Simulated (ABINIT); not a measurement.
## BaS (Fm-3m): changed settings of a GW run in ABINIT

A base run on BaS (Fm-3m), then changed inputs.

Method: PBE and many-body steps on it, plane waves, in ABINIT 10.8.3.

**1. The starting structure**

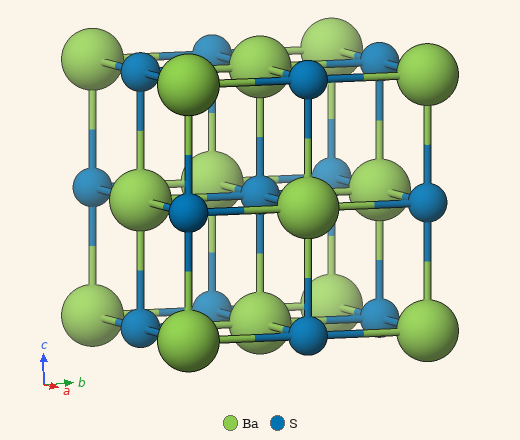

The cell as given, slightly off an axis (barium green, sulfur blue). This picture shows the conventional cell, with its axes. Some periodic images of atoms are drawn too.

The cell and positions come from the Crystallography Open Database and are kept as given unless a step says otherwise. Spin-orbit coupling is left out unless a step names it.

**2. Screening, 4×4×4 mesh, 558 bands, screening to 304.8 eV**

This step: ABINIT 10.8.3; RPA screening on PBE, plane waves, norm-conserving pseudopotentials.

The RPA dielectric matrix is built and inverted for each q.

The input, run.abi:

```
acell 3*1.0 Angstrom
rprim 
  -0.000000000000 3.193750000000 3.193750000000
  3.193750000000 -0.000000000000 3.193750000000
  3.193750000000 3.193750000000 -0.000000000000
ntypat 2
znucl 56 16
natom 2
typat 1 2
xred 
  0.000000000000 0.000000000000 0.000000000000
  0.500000000000 0.500000000000 0.500000000000
pp_dirpath "pseudos"
pseudos "Ba.upf, S.upf"
ecut 20
ngkpt 4 4 4
nshiftk 1
shiftk 0 0 0
kptopt 1
chksymbreak 0
istwfk *1
occopt 1
irdwfk 1
optdriver 3
nband 558
ecuteps 11.2
inclvkb 2
awtr 1
symchi 1
indata_prefix "in"
outdata_prefix "out"
tmpdata_prefix "tmp"
```

Command:

```
OMP_NUM_THREADS=1 mpirun -n 4 abinit run.abi > log
```

Output:

```text
.Version 10.8.3 of ABINIT. v10.8.2 released Aug 2026.

 Symmetries : space group Fm -3 m (#225); Bravais cF (face-center cubic)
[... echo of the input left out ...]
== DATASET  1 ==================================================================
-   mpi_nproc: 4, omp_nthreads: 1 (-1 if OMP is not activated)

--- !DatasetInfo
iteration_state: {dtset: 1, }
dimensions: {natom: 2, nkpt: 8, mband: 558, nsppol: 1, nspinor: 1, nspden: 1, mpw: 1893, }
cutoff_energies: {ecut:  20.0, pawecutdg:  -1.0, }
electrons: {nelect:   1.60000000E+01, charge:   0.00000000E+00, occopt:   1.00000000E+00, tsmear:   1.00000000E-02, }

 SCREENING: Calculation of the susceptibility and dielectric matrices

 Based on a program developped by R.W. Godby, V. Olevano, G. Onida, and L. Reining.
 Incorporated in ABINIT by V. Olevano, G.-M. Rignanese, and M. Torrent.
.Using double precision arithmetic ; gwpc =  8

[... cell and pseudopotentials left out ...]
--------------------------------------------------------------------------------

 ==== K-mesh for the wavefunctions ====
 Number of points in the irreducible wedge :     8
[... list of points left out ...]
 Together with 48 symmetry operations and time-reversal symmetry
 yields    64 points in the full Brillouin Zone.

 ==== Q-mesh for the screening function ====
 Number of points in the irreducible wedge :     8
[... list of points left out ...]
 Together with 48 symmetry operations and time-reversal symmetry
 yields    64 points in the full Brillouin Zone.

 setmesh: FFT mesh size selected  =    30x   30x   30
          total number of points  =        27000

 vcoul_init : cutoff-mode = AUXILIARY_FUNCTION
 q-points for optical limit:   1
     1)      0.000010    0.000020    0.000030

- screening: taking advantage of time-reversal symmetry
- Maximum band index for partially occupied states nbvw = 8
- Remaining bands to be divided among processors   nbcw = 550
- Number of bands treated by each node ~137

 Number of electrons calculated from density =   16.0000; Expected =   16.0000
 average of density, n =  0.036391
 r_s =    1.8720
 omega_plasma =   18.4014 [eV]

 calculating chi0 at frequencies [eV] :
  1    0.000000E+00    0.000000E+00
  2    0.000000E+00    1.840140E+01

--------------------------------------------------------------------------------
  q-point number  1        q = ( 0.000000, 0.000000, 0.000000) [r.l.u.]
--------------------------------------------------------------------------------
[... chi0 elements left out ...]
 For q-point:  0.000010 0.000020 0.000030
  dielectric constant =   4.7383
  dielectric constant without local fields =   5.5896

  Average fulfillment of the sum rule on Im[epsilon] for q-point    1 :     99.55  [%]
[... wings left out ...]
  q-point number  2        q = ( 0.250000, 0.000000, 0.000000) [r.l.u.]
--------------------------------------------------------------------------------
[... chi0 elements left out ...]
  Average fulfillment of the sum rule on Im[epsilon] for q-point    2 :    102.38  [%]

 [... 6 further q-points ...]
```

Run time: 3 min. Hardware: 4 MPI ranks of Intel Xeon 6975P-C (Granite Rapids), shared host; peak memory 2.6 GiB; 12 min of CPU time.

This step gave:

```
ε∞ with local fields, on this mesh, along the program's q direction : 4.738
the same without local fields                                       : 5.590
plasma frequency                                                    : 18.40 eV
plane waves in the screening matrix                                 : 749
```

Local fields lower ε∞ by 15 %.

**3. Base**

The self-energy is evaluated for the states that the input lists, and the levels follow from it, in one-shot runs by the linearised quasiparticle equation.

This step: G0W0 on PBE, plane waves, norm-conserving pseudopotentials.

run.abi, as its differences from that of step 2:

```diff
@@ -23,8 +23,17 @@
 irdwfk 1
-optdriver 3
+optdriver 4
 nband 558
+gwcalctyp 0
+ecutsigx 20
+symsigma 1
+nkptgw 2
+kptgw 
+  0.0000000000 0.0000000000 0.0000000000
+  0.5000000000 0.5000000000 0.0000000000
+bdgw 
+  6 12
+  7 10
 ecuteps 11.2
-inclvkb 2
-awtr 1
-symchi 1
+irdscr 1
+ppmodel 1
 indata_prefix "in"
```

Output:

```text
.Version 10.8.3 of ABINIT. v10.8.2 released Aug 2026.

 Symmetries : space group Fm -3 m (#225); Bravais cF (face-center cubic)
[... echo of the input left out ...]
== DATASET  1 ==================================================================
-   mpi_nproc: 4, omp_nthreads: 1 (-1 if OMP is not activated)

--- !DatasetInfo
iteration_state: {dtset: 1, }
dimensions: {natom: 2, nkpt: 8, mband: 558, nsppol: 1, nspinor: 1, nspden: 1, mpw: 1893, }
cutoff_energies: {ecut:  20.0, pawecutdg:  -1.0, }
electrons: {nelect:   1.60000000E+01, charge:   0.00000000E+00, occopt:   1.00000000E+00, tsmear:   1.00000000E-02, }

 SIGMA: Calculation of the GW corrections

 Based on a program developped by R.W. Godby, V. Olevano, G. Onida, and L. Reining.
 Incorporated in ABINIT by V. Olevano, G.-M. Rignanese, and M. Torrent.
.Using double precision arithmetic ; gwpc =  8

[... cell and pseudopotentials left out ...]
--------------------------------------------------------------------------------

 ==== K-mesh for the wavefunctions ====
 Number of points in the irreducible wedge :     8
[... list of points left out ...]
 Together with 48 symmetry operations and time-reversal symmetry
 yields    64 points in the full Brillouin Zone.

 ==== Q-mesh for screening function ====
 Number of points in the irreducible wedge :     8
[... list of points left out ...]
 Together with 48 symmetry operations and time-reversal symmetry
 yields    64 points in the full Brillouin Zone.

 vcoul_init : cutoff-mode = AUXILIARY_FUNCTION
 q-points for optical limit:   1
     1)      0.000010    0.000020    0.000030
 setmesh: FFT mesh size selected  =    36x   36x   36
          total number of points  =        46656

 Number of electrons calculated from density =   16.0000; Expected =   16.0000
 average of density, n =  0.036391
 r_s =    1.8720
 omega_plasma =   18.4014 [eV]

 === KS Band Gaps ===
  >>>> For spin  1
   Minimum direct gap =   2.2723 [eV], located at k-point      :   0.5000  0.5000  0.0000
   Fundamental gap    =   2.1462 [eV], Top of valence bands at :   0.0000  0.0000  0.0000
                                       Bottom of conduction at :   0.5000  0.5000  0.0000
 SIGMA fundamental parameters:
 PLASMON POLE MODEL  1
 number of plane-waves for SigmaX                 1893
 number of plane-waves for SigmaC and W            749
 number of plane-waves for wavefunctions          1893
 number of bands                                   558
 number of independent spin polarizations            1
 number of spinorial components                      1
 number of k-points in IBZ                           8
 number of q-points in IBZ                           8
 number of symmetry operations                      48
 number of k-points in BZ                           64
 number of q-points in BZ                           64
 number of frequencies for dSigma/dE                 9
 frequency step for dSigma/dE [eV]                0.25
 number of omega for Sigma on real axis              0
 max omega for Sigma on real axis  [eV]           0.00
 zcut for avoiding poles [eV]                     0.10

 EPSILON^-1 parameters (SCR file):
 dimension of the eps^-1 matrix on file            749
 dimension of the eps^-1 matrix used               749
 number of plane-waves for wavefunctions          1893
 number of bands                                   558
 number of q-points in IBZ                           8
 number of frequencies                               2
 number of real frequencies                          1
 number of imag frequencies                          1

 matrix elements of self-energy operator (all in [eV])

 Perturbative Calculation

--- !SelfEnergy_ee
iteration_state: {dtset: 1, }
kpoint     : [   0.000,    0.000,    0.000, ]
spin       : 1
KS_gap     :    3.626
QP_gap     :    4.986
Delta_QP_KS:    1.360
data: !SigmaeeData |
     Band     E0 <VxcDFT>   SigX SigC(E0)      Z dSigC/dE  Sig(E)    E-E0       E
        6   3.680 -12.602 -15.738   1.518   0.767  -0.304 -13.843  -1.241   2.439
        7   3.680 -12.602 -15.738   1.518   0.767  -0.304 -13.843  -1.241   2.439
        8   3.680 -12.602 -15.738   1.518   0.767  -0.304 -13.843  -1.241   2.439
        9   7.306  -7.958  -3.979  -3.834   0.820  -0.219  -7.839   0.119   7.425
       10   7.586  -8.923  -4.509  -3.904   0.819  -0.220  -8.505   0.417   8.004
       11   7.586  -8.923  -4.509  -3.904   0.819  -0.220  -8.505   0.417   8.004
       12   7.586  -8.923  -4.509  -3.904   0.819  -0.220  -8.505   0.417   8.004

--- !SelfEnergy_ee
iteration_state: {dtset: 1, }
kpoint     : [   0.500,    0.500,    0.000, ]
spin       : 1
KS_gap     :    2.272
QP_gap     :    3.751
Delta_QP_KS:    1.478
data: !SigmaeeData |
     Band     E0 <VxcDFT>   SigX SigC(E0)      Z dSigC/dE  Sig(E)    E-E0       E
        7   3.554 -12.533 -15.726   1.560   0.766  -0.305 -13.784  -1.251   2.303
        8   3.554 -12.533 -15.726   1.560   0.766  -0.305 -13.784  -1.251   2.303
        9   5.827  -7.957  -4.168  -3.513   0.824  -0.214  -7.730   0.227   6.054
       10   9.648 -10.954  -6.025  -4.136   0.816  -0.225 -10.307   0.647  10.295

== END DATASET(S) ==============================================================
================================================================================

 -outvars: echo values of variables after computation  --------
           etotal      0.0000000000E+00
            nband         558
             nkpt           8
          spgroup         225
 [... the other variables as echoed above ...]

 Calculation completed.
```

Elapsed: 9.1 min, on 4 MPI ranks; peak memory 3.5 GiB.

Numbers from this step:

| Property | Result |
| --- | --- |
| G0W0 gap on the points computed | 3.615 eV |
| starting gap on the mesh | 2.146 eV |
| k of the valence top | 0, 0, 0 |
| k of the conduction bottom | 0.5, 0.5, 0 |
| Z at the valence top | 0.767 |
| Z at the conduction bottom | 0.824 |
| least direct G0W0 gap on the computed points | 3.751 eV |

The gap on the mesh goes from 2.15 eV to 3.62 eV, a correction of +1.47 eV.

**4. Coulomb singularity**

run.abi, as its differences from that of step 3:

```diff
@@ -38,2 +38,3 @@
 ppmodel 1
+gw_icutcoul 3
 indata_prefix "in"
```

Output:

```text
.Version 10.8.3 of ABINIT. v10.8.2 released Aug 2026.

 Symmetries : space group Fm -3 m (#225); Bravais cF (face-center cubic)
[... echo of the input left out ...]
== DATASET  1 ==================================================================
-   mpi_nproc: 4, omp_nthreads: 1 (-1 if OMP is not activated)

--- !DatasetInfo
iteration_state: {dtset: 1, }
dimensions: {natom: 2, nkpt: 8, mband: 558, nsppol: 1, nspinor: 1, nspden: 1, mpw: 1893, }
cutoff_energies: {ecut:  20.0, pawecutdg:  -1.0, }
electrons: {nelect:   1.60000000E+01, charge:   0.00000000E+00, occopt:   1.00000000E+00, tsmear:   1.00000000E-02, }

 SIGMA: Calculation of the GW corrections

 Based on a program developped by R.W. Godby, V. Olevano, G. Onida, and L. Reining.
 Incorporated in ABINIT by V. Olevano, G.-M. Rignanese, and M. Torrent.
.Using double precision arithmetic ; gwpc =  8

[... cell and pseudopotentials left out ...]
--------------------------------------------------------------------------------

 ==== K-mesh for the wavefunctions ====
 Number of points in the irreducible wedge :     8
[... list of points left out ...]
 Together with 48 symmetry operations and time-reversal symmetry
 yields    64 points in the full Brillouin Zone.

 ==== Q-mesh for screening function ====
 Number of points in the irreducible wedge :     8
[... list of points left out ...]
 Together with 48 symmetry operations and time-reversal symmetry
 yields    64 points in the full Brillouin Zone.

 vcoul_init : cutoff-mode = CRYSTAL
 q-points for optical limit:   1
     1)      0.000010    0.000020    0.000030
 setmesh: FFT mesh size selected  =    36x   36x   36
          total number of points  =        46656

 Number of electrons calculated from density =   16.0000; Expected =   16.0000
[...]
number of omega for Sigma on real axis              0
 max omega for Sigma on real axis  [eV]           0.00
 zcut for avoiding poles [eV]                     0.10

 EPSILON^-1 parameters (SCR file):
 dimension of the eps^-1 matrix on file            749
 dimension of the eps^-1 matrix used               749
 number of plane-waves for wavefunctions          1893
 number of bands                                   558
 number of q-points in IBZ                           8
 number of frequencies                               2
 number of real frequencies                          1
 number of imag frequencies                          1

 matrix elements of self-energy operator (all in [eV])

 Perturbative Calculation

--- !SelfEnergy_ee
iteration_state: {dtset: 1, }
kpoint     : [   0.000,    0.000,    0.000, ]
spin       : 1
KS_gap     :    3.626
QP_gap     :    4.943
Delta_QP_KS:    1.318
data: !SigmaeeData |
     Band     E0 <VxcDFT>   SigX SigC(E0)      Z dSigC/dE  Sig(E)    E-E0       E
        6   3.680 -12.602 -15.375   1.375   0.772  -0.295 -13.681  -1.080   2.601
        7   3.680 -12.602 -15.375   1.375   0.772  -0.295 -13.681  -1.080   2.601
        8   3.680 -12.602 -15.375   1.375   0.772  -0.295 -13.681  -1.080   2.601
[...]
--- !SelfEnergy_ee
iteration_state: {dtset: 1, }
kpoint     : [   0.500,    0.500,    0.000, ]
spin       : 1
KS_gap     :    2.272
QP_gap     :    3.710
Delta_QP_KS:    1.437
data: !SigmaeeData |
     Band     E0 <VxcDFT>   SigX SigC(E0)      Z dSigC/dE  Sig(E)    E-E0       E
[...]
9   5.827  -7.957  -4.168  -3.370   0.830  -0.205  -7.610   0.347   6.174
       10   9.648 -10.954  -6.025  -3.993   0.822  -0.216 -10.184   0.770  10.417

== END DATASET(S) ==============================================================
================================================================================

 -outvars: echo values of variables after computation  --------
           etotal      0.0000000000E+00
            nband         558
             nkpt           8
          spgroup         225
 [... the other variables as echoed above ...]

 Calculation completed.
```

It took 9.4 min on 4 MPI ranks; peak memory 3.5 GiB.

This step gave:

```
G0W0 gap on the points computed              : 3.573 eV
starting gap on the mesh                     : 2.146 eV
k of the valence top                         : 0, 0, 0
k of the conduction bottom                   : 0.5, 0.5, 0
Z at the valence top                         : 0.772
Z at the conduction bottom                   : 0.83
least direct G0W0 gap on the computed points : 3.710 eV
```

Against G0W0 in ABINIT (4×4×4 mesh, 558 bands, screening to 304.8 eV, Godby-Needs plasmon pole), the gap moves by −0.042 eV.

**5. The runs together**

Times are wall times on 4 MPI ranks of Intel Xeon 6975P-C (Granite Rapids), shared host, good to a factor of about two. A run's time includes the screening step that it read.

| run | mesh | bands | screening cutoff (eV) | DFT gap (eV) | gap on the mesh (eV) | direct (eV) | ε∞ used | time |
| --- | --- | --- | --- | --- | --- | --- | --- | --- |
| base | 4×4×4 | 558 | 304.8 | 2.146 | 3.615 | 3.751 | 4.74 | 12 min |
| Coulomb singularity | 4×4×4 | 558 | 304.8 | 2.146 | 3.573 | 3.710 | 4.74 | 12 min |

**6. Summary of results**

```
base                : 3.615 eV
Coulomb singularity : 3.573 eV
known limits        : not at the basis limit; no spin-orbit coupling
```

In words: Coulomb singularity: −0.042 eV against base (keys changed: gw_icutcoul). Bands and cutoff are finite, so the gap is not at the basis limit. The miss can reach some tenths of an eV and take either sign; the mesh is an error of its own. In the G0W0 runs levels were corrected at 2 k points alone, so a gap called «on the mesh» is the least over those, and an edge elsewhere would be missed. The many-body steps are scalar-relativistic: spin-orbit coupling is not in them.

[Paths, hosts, dates, memory and timing lines, banners, echoed tables and standing remarks are left out of the program output.]

[Logs are printed without paths, hosts, clocks, repeated set-up lines and the standing remarks that a program may print on its own settings, such as how far it seeks lower states.]

[Runs of the session that timed out or met a known fault of the program may be left out.]

[Hosts, paths, dates, database ids (printed as entryN), source tags and the programs' standing remarks are cut or masked in the printed files.]

[G0W0 gaps are taken among the corrected bands and points alone; a level outside them can change the order at an edge.]

[Where the unnamed code stands beside ABINIT at settings called matched, ABINIT's density can come from a denser mesh and the files from another edition; pairs whose starting gaps differed by over 0.03 eV were left out, so agreement reads better than it is.]
